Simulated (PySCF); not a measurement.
**M06-2X/cc-pVTZ run of HBr (hydrogen bromide)**

What is the vertical singlet–triplet gap of HBr (hydrogen bromide) at M06-2X/cc-pVTZ? Input form: a Python script.

The calculation is run with PySCF 2.14.0.

8 further runs of the same task are left out: 8 set aside as unsound or not needed.

**Measured values to compare with.**

NIST CCCBDB quotes, for the gas: dipole moment 0.83 D.

How close the calculation comes is told below.

### 1 The system as given

HBr has 2 atoms, charge 0, and is taken as a singlet. As SMILES, `Br`. Geometry: relaxed at PBE0-D4/def2-TZVP.

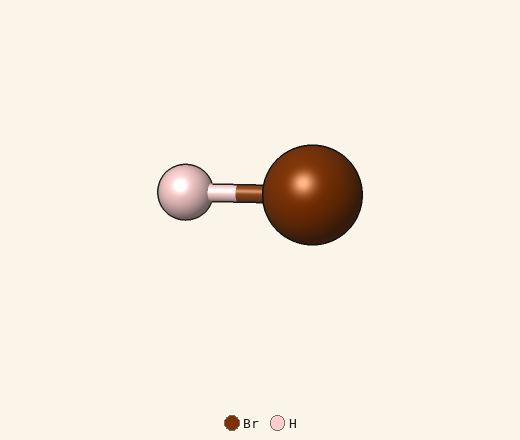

Viewed from a chosen angle; bromine brown, hydrogen pink.

### 2 A single-point energy at M06-2X/cc-pVTZ

input.py reads:

```python
# Br
from pyscf import gto, dft

mol = gto.Mole()
mol.atom = '''
Br    -1.139921     0.411885    -0.576461
H      1.139921    -0.411885     0.576461
'''
mol.spin = 0
mol.verbose = 3
mol.basis = 'cc-pvtz'
mol.max_memory = 1860
mol.unit = 'bohr'
mol.build()

calc0 = dft.RKS(mol, xc='m06-2x')
calc0.conv_tol = 1e-10
calc0.grids.level = 5
calc0.kernel()
if not calc0.converged:
    calc0 = calc0.newton().run(calc0.mo_coeff, calc0.mo_occ)

etot = calc0.e_tot
print(f'total energy: {etot:.8f} hartree')
```

Run with:

```sh
$ OMP_NUM_THREADS=1 python input.py
```

Log:

```text
converged SCF energy = -2574.83878649323
total energy: -2574.83878649 hartree
```

It took 4.5 s on 1 thread of Arm Neoverse V2, shared host; peak memory 0.3 GiB.

### 3 The triplet, same level

start.xyz reads:

```xyz
2
BrH
Br    -0.603220     0.217960    -0.305050
H      0.603220    -0.217960     0.305050
```

input.py reads:

```python
from pyscf import gto, dft

mol = gto.Mole()
mol.atom = 'start.xyz'
mol.charge = 0
mol.spin = 2
mol.basis = 'cc-pvtz'
mol.max_memory = 1860
mol.verbose = 4
mol.build()

mf = dft.UKS(mol)
mf.xc = 'm06-2x'
mf.grids.level = 5
mf.conv_tol = 1e-10
mf.kernel()
if not mf.converged:
    mf = mf.newton().run(mf.mo_coeff, mf.mo_occ)

e_tot = mf.e_tot
print('Final energy', e_tot)
```

Run with:

```sh
$ OMP_NUM_THREADS=1 python input.py
```

Log:

```text
PySCF version 2.14.0

[INPUT] num. atoms = 2
[INPUT] num. electrons = 36
[INPUT] charge = 0
[INPUT] spin (= nelec alpha-beta = 2S) = 2
[INPUT] symmetry False subgroup None
[INPUT] Mole.unit = angstrom
[INPUT] Symbol           X                Y                Z      unit          X                Y                Z       unit  Magmom
[INPUT]  1 Br    -0.603220000000   0.217960000000  -0.305050000000 AA   -1.139920592860   0.411884706110  -0.576460954299 Bohr   0.0
[INPUT]  2 H      0.603220000000  -0.217960000000   0.305050000000 AA    1.139920592860  -0.411884706110   0.576460954299 Bohr   0.0

nuclear repulsion = 13.0387500136477
number of shells = 16
number of NR pGTOs = 127
number of NR cGTOs = 57
basis = cc-pvtz
ecp = {}

******** <class 'pyscf.dft.uks.UKS'> ********
method = UKS
initial guess = minao
damping factor = 0
level_shift factor = 0
DIIS = <class 'pyscf.scf.diis.CDIIS'>
diis_start_cycle = 1
diis_space = 8
diis_damp = 0
SCF conv_tol = 1e-10
SCF conv_tol_grad = None
SCF max_cycles = 50
direct_scf = True
direct_scf_tol = 1e-13
number electrons alpha = 19  beta = 17
XC library pyscf.dft.libxc version 7.0.0
    S. Lehtola, C. Steigemann, M. J.T. Oliveira, and M. A.L. Marques.,  SoftwareX 7, 1–5 (2018)
XC functionals = m06-2x
    Y. Zhao and D. G. Truhlar.,  Theor. Chem. Acc. 120, 215 (2008)
    Y. Zhao and D. G. Truhlar.,  Theor. Chem. Acc. 120, 215 (2008)
radial grids:
    Treutler-Ahlrichs [JCP 102, 346 (1995); DOI:10.1063/1.469408] (M4) radial grids

becke partition: Becke, JCP 88, 2547 (1988); DOI:10.1063/1.454033
pruning grids: <function nwchem_prune>
grids dens level: 5
symmetrized grids: False
atomic radii adjust function: <function treutler_atomic_radii_adjust>
small_rho_cutoff = 0
Set gradient conv threshold to 1e-05
tot grids = 68280
init E= -2573.73977353453
[... the frontier-level lines of each cycle are left out ...]



cycle= 1 E= -2574.58809576834  delta_E= -0.848  |g|= 0.174  |ddm|= 3.52


cycle= 2 E= -2574.60043170895  delta_E= -0.0123  |g|= 0.113  |ddm|= 0.872


cycle= 3 E= -2574.60359944408  delta_E= -0.00317  |g|= 0.0106  |ddm|= 0.13


cycle= 4 E= -2574.60369744856  delta_E= -9.8e-05  |g|= 0.00263  |ddm|= 0.0381


cycle= 5 E= -2574.60370635966  delta_E= -8.91e-06  |g|= 0.000639  |ddm|= 0.0181


cycle= 6 E= -2574.60370702548  delta_E= -6.66e-07  |g|= 0.000245  |ddm|= 0.0045


cycle= 7 E= -2574.60370710355  delta_E= -7.81e-08  |g|= 7.3e-05  |ddm|= 0.00173


cycle= 8 E= -2574.60370711306  delta_E= -9.52e-09  |g|= 1.11e-05  |ddm|= 0.000648


cycle= 9 E= -2574.60370711325  delta_E= -1.87e-10  |g|= 1.99e-06  |ddm|= 8.72e-05


cycle= 10 E= -2574.60370711327  delta_E= -1.41e-11  |g|= 5.9e-07  |ddm|= 1.56e-05


Extra cycle  E= -2574.60370711326  delta_E= 5e-12  |g|= 4.42e-07  |ddm|= 3.57e-06
converged SCF energy = -2574.60370711326  <S^2> = 2.0044344  2S+1 = 3.0029548
Final energy -2574.6037071132605
```

It took 9.6 s on 1 thread of Arm Neoverse V2, shared host; peak memory 0.32 GiB.

### 4 Results

Level: M06-2X/cc-pVTZ.

| quantity | value |
| --- | --- |
| singlet: total energy | -2574.83879 Eh |
| singlet: dipole moment | 0.97 D |
| singlet: HOMO energy | -10.01 eV |
| singlet: LUMO energy | 0.67 eV |
| singlet: HOMO–LUMO gap | 10.68 eV |
| triplet: total energy | -2574.60371 Eh |
| triplet: dipole moment | 1.42 D |
| triplet: HOMO energy (highest over α and β) | -3.66 eV |
| triplet: ⟨S²⟩ | 2.004 |
| vertical energy of the triplet above the singlet | 6.397 eV |

**Reading.** At this shape the triplet lies 6.40 eV (148 kcal/mol) above the singlet. At M06-2X/cc-pVTZ: The measured dipole moment is 0.83 D (NIST CCCBDB); the computed value is 0.14 D (16 %) too high.
